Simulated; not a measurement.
# Vibrations at H_i in KAsF6 (R-3)

Which modes are local to H_i in KAsF6 (R-3), and how do they shift with mass?

Calculated with an electronic-structure code; plane-wave PAW DFT, PBEsol; finite-displacement force constants among the atoms nearest to a defect, the others at rest.

## Step 1: The structure

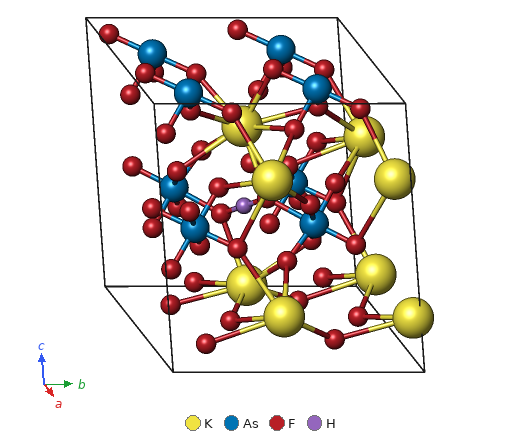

The starting structure, seen slightly off an axis (potassium yellow, arsenic blue, fluorine red, hydrogen purple).

The cell holds 65 atoms: 8 K, 8 As, 48 F and 1 H. Cell: a = 9.871 Å, b = 9.871 Å, c = 9.871 Å, α = 98.2°, β = 98.2°, γ = 98.2°. It derives from KAsF6 (space group R-3). Nearest the centre at fractional (0.318, 0.282, 0.562): F14 at 0.47 Å, H65 at 0.82 Å, F4 at 1.94 Å, As58 at 2.41 Å, K9 at 2.52 Å, F16 at 2.79 Å, F23 at 2.81 Å, F37 at 2.83 Å. The cell carries charge +1.

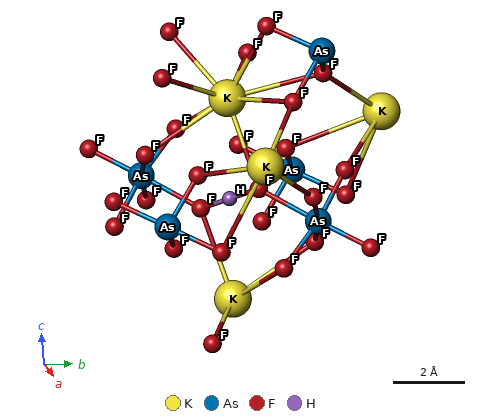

The atoms within 5 Å of the centre.

The cell's shortest repeat is 9.9 Å.

## Step 2: Vibrational modes, charge +1

Forces under small displacements give the force constants. A mode that lives on the defect needs only the atoms around it, at up to six displacements each.

The 5 atoms nearest to the defect's starting centre are displaced in turn, the others stay at rest.

Input file phon.qp1/input.yaml:

```yaml
crystal:
  lattice:
    - [7.45954646, 4.30677116, 4.82164647]
    - [-7.45954646, 4.30677116, 4.82164647]
    - [0.0, -8.61354232, 4.82164647]
  atoms:
    - { symbol: K, position: [0.2400024406, 0.24132683314, 0.20102875389] }
    - { symbol: As, position: [-0.00732608288, -0.00697485737, -0.01689359335] }
    - { symbol: F, position: [0.14091638287, 0.46642561807, 0.11035248345] }
    - { symbol: F, position: [0.15155408822, 0.18187155922, 0.43956533643] }
    - { symbol: F, position: [0.01407972261, 0.40586291369, 0.35707379071] }
    - { symbol: F, position: [0.40059653636, 0.36887820406, 0.0565262259] }
    - { symbol: F, position: [0.38126694359, 0.03180704237, 0.39454563643] }
    - { symbol: F, position: [0.46402787957, 0.11159840045, 0.13986747473] }
    - { symbol: K, position: [0.26123202906, 0.26377765618, 0.79969471642] }
    - { symbol: As, position: [0.03198796727, 0.03170390993, 0.49787499348] }
    - { symbol: F, position: [0.12141752343, 0.47059339901, 0.60706729039] }
    - { symbol: F, position: [0.10150571598, 0.13503368911, 0.94428816553] }
    - { symbol: F, position: [0.03738638444, 0.39235842149, 0.86145725668] }
    - { symbol: F, position: [0.35144542998, 0.32017966883, 0.56078317952] }
    - { symbol: F, position: [0.36139704153, 0.03814066871, 0.89072088869] }
    - { symbol: F, position: [0.48890592116, 0.09702771802, 0.64444607194] }
    - { symbol: K, position: [0.25653582848, 0.75388266214, 0.24523129663] }
    - { symbol: As, position: [-0.00043373602, 0.50419651324, 0.00070849122] }
    - { symbol: F, position: [0.13439101112, 0.95968861067, 0.09418521543] }
    - { symbol: F, position: [0.10378147091, 0.65404215792, 0.46366722842] }
    - { symbol: F, position: [0.07526563681, 0.92508136773, 0.36155821895] }
    - { symbol: F, position: [0.39150782904, 0.86107322493, 0.03946739943] }
    - { symbol: F, position: [0.32343685743, 0.4915245121, 0.39564164668] }
    - { symbol: F, position: [0.46896702364, 0.61953241306, 0.15687685844] }
    - { symbol: K, position: [0.24622751851, 0.75000034729, 0.75559987731] }
    - { symbol: As, position: [-0.01439591222, 0.51876049127, 0.49968772475] }
    - { symbol: F, position: [0.17949998197, 1.01175612767, 0.60598902544] }
    - { symbol: F, position: [0.11000963629, 0.64300372911, 0.96127915166] }
    - { symbol: F, position: [0.03352599405, 0.88423070431, 0.84444287706] }
    - { symbol: F, position: [0.39912403793, 0.84874261931, 0.53834958333] }
    - { symbol: F, position: [0.36733184848, 0.54470199091, 0.90735515117] }
    - { symbol: F, position: [0.42772383133, 0.57671079776, 0.64030557253] }
    - { symbol: K, position: [0.74792836939, 0.25670574815, 0.24629646686] }
    - { symbol: As, position: [0.50228983543, 5.295467e-05, 0.00066503214] }
    - { symbol: F, position: [0.64882542195, 0.47536185233, 0.1298202176] }
    - { symbol: F, position: [0.6361345146, 0.1178810144, 0.46506338063] }
    - { symbol: F, position: [0.49845792765, 0.34519757047, 0.37314094852] }
    - { symbol: F, position: [0.89024090924, 0.36436826207, 0.03981100261] }
    - { symbol: F, position: [0.90100000632, 0.07384161901, 0.38392057269] }
    - { symbol: F, position: [0.9542283526, 0.10479335144, 0.12101800649] }
    - { symbol: K, position: [0.75417218123, 0.24684383361, 0.75555112047] }
    - { symbol: As, position: [0.51719511614, -0.01608866677, 0.50191758086] }
    - { symbol: F, position: [0.60199885241, 0.42804795097, 0.61671771842] }
    - { symbol: F, position: [0.61205794316, 0.13999005139, 0.96219098438] }
    - { symbol: F, position: [0.54724198043, 0.39940835253, 0.87935218906] }
    - { symbol: F, position: [0.8665833448, 0.38462019949, 0.53615160738] }
    - { symbol: F, position: [0.85341649736, 0.02832232095, 0.87052234798] }
    - { symbol: F, position: [1.00433452355, 0.15802322538, 0.62730439326] }
    - { symbol: K, position: [0.76295670801, 0.76597630925, 0.24580623941] }
    - { symbol: As, position: [0.50935516252, 0.51095153144, 0.01777882553] }
    - { symbol: F, position: [0.64260114969, 0.96425918971, 0.11191686919] }
    - { symbol: F, position: [0.5778887555, 0.60394160989, 0.4591477317] }
    - { symbol: F, position: [0.54721306101, 0.87104457785, 0.3590816004] }
    - { symbol: F, position: [0.88439078888, 0.85308523702, 0.02270540674] }
    - { symbol: F, position: [0.84967477557, 0.56879354297, 0.39369307823] }
    - { symbol: F, position: [0.9639430341, 0.61588307462, 0.14047151827] }
    - { symbol: K, position: [0.73948922951, 0.73734342532, 0.75534620363] }
    - { symbol: As, position: [0.47085589185, 0.47075783317, 0.50338118152] }
    - { symbol: F, position: [0.65322846384, 0.93395380076, 0.60777726873] }
    - { symbol: F, position: [0.61745022932, 0.65099572789, 0.97818607249] }
    - { symbol: F, position: [0.53835940793, 0.88854494424, 0.86103347496] }
    - { symbol: F, position: [0.92503439563, 0.89896727875, 0.5428207281] }
    - { symbol: F, position: [0.85886994417, 0.53972177291, 0.8898138678] }
    - { symbol: F, position: [0.95538561215, 0.63138071947, 0.64257724656] }
    - { symbol: H, position: [0.25139190221, 0.25068254233, 0.50018293119] }
  host:
    repeats: [2, 2, 2]
    atoms:
      - { symbol: K, position: [0.5, 0.5, 0.5] }
      - { symbol: As, position: [0.0, 0.0, 0.0] }
      # ... 6 more atoms of the perfect host
total_charge: 1
basis:
  ecutwfc: 420
  xc_grid: 2
hamiltonian:
  xc: pbesol
kpoints:
  mp_grid: { grid: [1, 1, 1] }
scf:
  occupations: { method: fermi_dirac, width: 0.01 }
  max_iter: 80
output: {}
checkpoint:
  read: "../qp1.relax_smeared.run"
  write: "../phon.qp1.run"
  compress: false
  write_wavefunctions: false
  write_every: 100000
phonons:
  supercell: [1, 1, 1]
  displaced_sites: [3, 8, 13, 57, 64]
```

Command:

```console
dft run input.yaml --threads 4 --pin off --max-ram 7536MiB --backend cpu --events-out ev --progress --plain --runs-dir out
```

Numbers of over 12 decimals in the logs are rounded to 6 here.

Output:

```text
[... repeated set-up lines and file paths are left out, and long positions are rounded to six places ...]
Engine: dft, aarch64-unknown-linux-gnu
Pseudopotentials: kind: paw
Pseudopotential: K, paw, valence charge 9, recommended cutoff 420 eV (normal), K.paw
Pseudopotential: As, paw, valence charge 15, recommended cutoff 420 eV (normal), As.paw
Pseudopotential: F, paw, valence charge 7, recommended cutoff 420 eV (normal), F.paw
Pseudopotential: H, paw, valence charge 1, recommended cutoff 420 eV (normal), H.paw
Functional definition: PBEsol
  exchange = pbesol_x
  correlation = pbesol_c
Crystal: 65 atoms, lattice volume = 929.417 Å³
Basis set: ecut = 420 eV, 18215 PW (Γ), exchange–correlation on 144×144×144 points (8 copies of the dense FFT grid, shifted against one another)
Bands: 329, of which v1, the nominal top of the filled ones, is band 264 counted from 1 (263 counted from 0)
Symmetry: 1 space group operations
k-points: 1
Non-local potential: K, projectors of the file, l = 0: 3, l = 1: 2, l = 2: 2
Non-local potential: As, projectors of the file, l = 0: 2, l = 1: 2, l = 2: 3, l = 3: 1
Non-local potential: F, projectors of the file, l = 0: 2, l = 1: 2, l = 2: 1
Non-local potential: H, projectors of the file, l = 0: 2, l = 1: 1
PAW form: soft (Blöchl's): semilocal exchange-correlation on the pseudo side does not see the compensation charge
PAW frozen core: K, regenerated for the run's functional, and the local potential with it (the file was generated under x = pbe(κ = 0.804, μ = 0.219515), c = pbe(β = 0.066725))
PAW frozen core: As, regenerated for the run's functional, and the local potential with it (the file was generated under x = pbe(κ = 0.804, μ = 0.219515), c = pbe(β = 0.066725))
PAW frozen core: F, regenerated for the run's functional, and the local potential with it (the file was generated under x = pbe(κ = 0.804, μ = 0.219515), c = pbe(β = 0.066725))
PAW one-centre angular grid: K, 110 points (default); XC on 64 Gauss nodes
PAW one-centre angular grid: As, 590 points (default); XC on 64 Gauss nodes
PAW one-centre angular grid: F, 110 points (default); XC on 64 Gauss nodes
PAW one-centre angular grid: H, 110 points (default); XC on 64 Gauss nodes
Initial density: read from a saved state, or passed on in memory by an earlier SCF of this step, an earlier step, the calling program or the single point that the run made first
Stability of the state it starts from, as read at its close in the unpolarized treatment: not read negative (Ritz values of 1 − χ₀K, real part plus size of imaginary part, from 1.0 to 1.2, by its mixing steps under no symmetry)
Initial wavefunctions: those read from a saved state, or passed on in memory by an earlier step or the calling program
Functional: x = pbesol(κ = 0.804, μ = 0.123457), c = pbesol(β = 0.046)
iter 1 solved again at ethr=1.50e-11 eV; its pass at ethr=3.10e-3 eV (dr2=7.90e-8 eV) is discarded
SCF iter   1: F=—  HF=-89095.794523 eV  |F-HF|=—  |Δ(HF+E_count)|=         —  Δρ=2.47e-6  dr2=7.89e-8  ethr=1.50e-11  ⟨swp⟩=1.0  Hψ=915  notcnv=0
preconditioner: auto → Resta (q_TF=auto, 2.483 Å⁻¹)  ε∞=2.9  [insulator: Δε(μ)=4.857 eV  Ē_g=18.769 eV  σ=0.010 eV  W_gap=1.00  n_scr=230 (ndim 8)  ℏωp=25.8 eV  f_vac=0.215  D(μ)=0.00/eV (n_scr^D=0)  ε∞_Penn≈2.9]
SCF iter   2: F=—  HF=-89095.794523 eV  |F-HF|=—  |Δ(HF+E_count)|=   3.08e-8  Δρ=1.38e-6  dr2=3.54e-8  ethr=1.50e-11  ⟨swp⟩=2.0  Hψ=332  notcnv=0
SCF iter   3: F=—  HF=-89095.794523 eV  |F-HF|=—  |Δ(HF+E_count)|=   2.91e-8  Δρ=1.47e-6  dr2=1.44e-8  ethr=6.70e-12  ⟨swp⟩=2.0  Hψ=553  notcnv=0
SCF iter   4: F=—  HF=-89095.794523 eV  |F-HF|=—  |Δ(HF+E_count)|=  2.62e-10  Δρ=1.99e-7  dr2=2.85e-10  ethr=2.72e-12  ⟨swp⟩=2.0  Hψ=535  notcnv=0
SCF iter   5: F=—  HF=-89095.794523 eV  |F-HF|=—  |Δ(HF+E_count)|=  2.33e-10  Δρ=1.83e-7  dr2=1.90e-10  ethr=1.00e-12  ⟨swp⟩=5.0  Hψ=1104  notcnv=0
[...]
SCF 8 converged in 9 iterations: F = -89095.794506 eV  dr2 = 2.94e-12
[...]
SCF 9 converged in 6 iterations: F = -89095.794519 eV  dr2 = 2.15e-12
[...]
SCF 10 converged in 9 iterations: F = -89095.794525 eV  dr2 = 8.46e-13
[...]
SCF 11 converged in 6 iterations: F = -89095.794486 eV  dr2 = 1.75e-12
[...]
SCF 12 converged in 10 iterations: F = -89095.794499 eV  dr2 = 1.03e-12
[...]
SCF 13 converged in 6 iterations: F = -89095.794489 eV  dr2 = 7.30e-13
[...]
SCF 14 converged in 10 iterations: F = -89095.794525 eV  dr2 = 1.35e-12
[...]
SCF 27 converged in 5 iterations: F = -89095.794345 eV  dr2 = 3.42e-12
[...]
SCF 28 converged in 10 iterations: F = -89095.794366 eV  dr2 = 3.11e-12
[...]
SCF 29 converged in 5 iterations: F = -89095.794409 eV  dr2 = 3.42e-12
[...]
SCF 30 converged in 10 iterations: F = -89095.794350 eV  dr2 = 2.82e-12
[...]
SCF 31 converged in 5 iterations: F = -89095.794370 eV  dr2 = 3.18e-12
SCF converged after 6 iterations
Free energy (F): -89095.794523 eV
Harris-Foulkes:  -89095.794523 eV  (|F-HF|=7.28e-11)
Internal energy: -89095.794523 eV  (E = F + TS)
E sigma→0 (E₀):  -89095.794523 eV
Fermi energy:    3.027594 eV
--- Per-component energies (eV) ---
  E_band       = -6012.298091
  E_kinetic    = 12750.267902
  E_local      = -59385.224213  (includes V_loc(G=0)·N_el)
  E_nonlocal   = -1628.497955
  E_hartree    = 25350.174778
  E_xc         = -5442.939843
  E_vxc        = -6777.077470  (∫ρ·V_xc dr)
  E_paw        = -29810.981833  (= ΣΔE_a)
  E_vpaw       = -1672.212421  (= ΣTr[D̂ρ^β])
  E_aug_tail   = 0.096718  (compensation charges beyond the density's cutoff)
  E_ewald      = -30939.321834
  E_core_change = 10.631757  (= ΣΔE_core)
  E_smearing   = -0.000000  (= −TS)
  E_closure    = -0.000000  (closes the sum)
  E_deformation_potential = 11.032869  (in the stress; not in F)
  Σ components = -89095.794523   (vs F -89095.794523, Δ=0.00e0)
--- Forces (eV/Å), atoms counted from 1 ---
  atom   1  K      0.00105814    -0.00086961     0.00003280
  atom   2  As     0.00216673    -0.00625126    -0.00841254
  [... 1 atom left out ...]
  atom   4  F      0.00065369    -0.00980813    -0.00631572
  [... 4 atoms left out ...]
  atom   9  K      0.00180517     0.00109379     0.00064371
  [... 1 atom left out ...]
  atom  11  F     -0.00328931     0.00219415    -0.00146711
  [... 2 atoms left out ...]
  atom  14  F      0.00012050     0.00370634     0.00849281
  [... 1 atom left out ...]
  atom  16  F      0.00254044     0.00182946    -0.00284932
  [... 6 atoms left out ...]
  atom  23  F     -0.00315731     0.00123503    -0.00331875
  [... 13 atoms left out ...]
  atom  37  F     -0.00182071    -0.00101876     0.00007181
  [... 5 atoms left out ...]
  atom  43  F      0.00084471    -0.00025760     0.00111456
  [... 14 atoms left out ...]
  atom  58  As     0.00550104    -0.00851668    -0.00413894
  [... 6 atoms left out ...]
  atom  65  H     -0.00274306     0.00796750     0.00197944
  max |Σ_I F_I| component: 2.09e-6 eV/Å
--- Band table (eV) ---
  k-point 0: bands = ["-35.1625", "-35.1537", "-35.1201", "-35.1116", [... 321 left out ...] "13.3494", "13.3886", "13.4131", "13.5252"]
--- Phonons: 30 displaced members + reference (amplitude 0.0025 Å, Σ member SCF iterations 222) ---
  symmetry images taken by strict's conditions (phonons.symmetry_images: auto; settled by no image being taken that strict refuses)
  force constants formed among 5 of 65 sites (F 3, K 8, F 13, As 57, H 64); the other 60 at rest. The modes move the named sites alone.
  the frequencies, the zero-point energy and the sums are of the block with the acoustic sum rule laid on its rows. Row sums over every site: 2.0e-4 eV/Å² at the most
  transpose residual: 2.8e-4 eV/Å²
  largest component of a force at the reference: 9.8e-3 eV/Å on a named site, 8.4e-3 eV/Å on a site at rest
  frequencies among the named sites at Γ of the cell (cm⁻¹): 74.48 129.24 142.63 199.46 201.71 222.68 284.59 319.35 371.22 438.18 449.20 651.10 897.18 1219.77 1622.98
  unstable modes among the named sites: 0
  frequencies as built, with no sum rule (cm⁻¹): 74.48 129.24 142.63 199.46 201.71 222.68 284.59 319.35 371.22 438.18 449.20 651.10 897.18 1219.79 1622.97
  zero-point energy: 0.447817 eV/cell   skipped modes (ω ≤ 0): 0
  not written: the harmonic force-constant file, the file of eigenvectors (these modes' are written with the force constants), the density of states and the dispersion, which are of every site
```

Run time: 3.2 min. Hardware: 4 threads of Arm Neoverse V2, shared host; peak memory 1.3 GiB; 12 min of CPU time.

In the SCF lines HF is the Harris–Foulkes energy and dr2 the Hartree energy of the density residual, in eV; the loop may stop once dr2 is under the threshold and the program's other checks hold. Hψ counts applications of the Hamiltonian.

Frequencies (cm⁻¹): 74, 129, 143, 199, 202, 223, 285, 319, 371, 438, 449, 651, 897, 1220, 1623.

The highest modes, neighbours within 0.3 cm⁻¹ together, with the atoms that hold the largest share of the mass-weighted motion:

```csv
mode (cm⁻¹),modes,mostly on,share
1623,1,H65,0.97
1220,1,H65,0.98
897,1,H65,0.97
651,1,2 F atoms,1.00
449,1,As58,0.98
438,1,As58,0.99
371,1,As58,0.73
319,1,2 F atoms,0.80
285,1,2 F atoms,0.91
223,1,2 F atoms,0.95
202,1,F4,0.96
199,1,F14,0.94
```

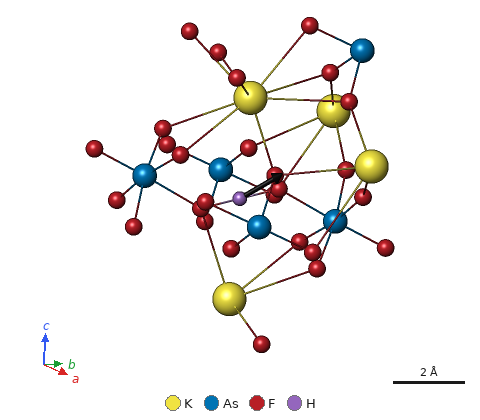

Displacements in the mode at 1623 cm⁻¹; arrows are exaggerated.

The same force constants with one atom's mass changed (harmonic; one of equivalent atoms and modes; a selection: the three modes with most weight on each atom were tried, and rows pass where the shift fits the atom's share). 0.113 u is the muon, whose zero-point motion makes the harmonic value poor.

```csv
atom,mass (u),new mass (u),mode (cm⁻¹),with the new mass (cm⁻¹),old over new
H65,1.008,0.113,1623,4767,0.340
H65,1.008,0.113,1220,3613,0.338
H65,1.008,0.113,897,2643,0.339
H65,1.008,2.014,1623,1168,1.390
H65,1.008,2.014,1220,870,1.402
H65,1.008,2.014,897,644,1.394
H65,1.008,3.016,1623,971,1.671
H65,1.008,3.016,1220,717,1.701
H65,1.008,3.016,897,534,1.679
```

## Step 3: Results

```yaml
atoms_displaced: 5
highest_modes: 1623, 1220, 897, 651 cm⁻¹
highest_mode_lies_on: H65, share 0.97
```

In words: The highest mode among the displaced atoms lies at 1623 cm⁻¹, with a share of 0.97 on H65. More than 3 % above the host's highest zone-centre mode (708 cm⁻¹, from a linear-response run of the host's unit cell, which may be at another functional or a lower cutoff, so it is good to some per cent) lie 1623 cm⁻¹ (H65), 1220 cm⁻¹ (H65), 897 cm⁻¹ (H65). A mode above the host's spectrum can't spread into the crystal, and holding atoms can only lower the highest mode, so that one is local unless the host has higher modes off the zone centre. In the relaxed cell the nearest neighbours of H65 are F4 at 1.15 Å, F14 at 1.15 Å and F27 at 2.76 Å. Deuterium moves the 1623 cm⁻¹ mode to 1168 cm⁻¹, a ratio of 1.390 against √2 = 1.414 for a hydrogen on a fixed wall. These values are harmonic: anharmonicity lowers a free stretch of hydrogen by some per cent, and for hydrogen in a short hydrogen bond or a bridge it is much larger. Limits: harmonic modes at zero temperature, the far atoms held, one cell of 65 atoms sampled at the zone centre, and PBEsol's own bond lengths, which move frequencies by a few per cent.

[Logs are printed without paths, hosts, clocks, repeated set-up lines and the standing remarks that a program may print on its own settings, such as how far it seeks lower states.]

[Hosts, paths, dates, database ids (printed as entryN), source tags and the programs' standing remarks are cut or masked in the printed files.]

[For some hosts the program warned that the k-mesh of the response run may be too coarse for force constants and the static dielectric constant; such warnings are not shown here.]
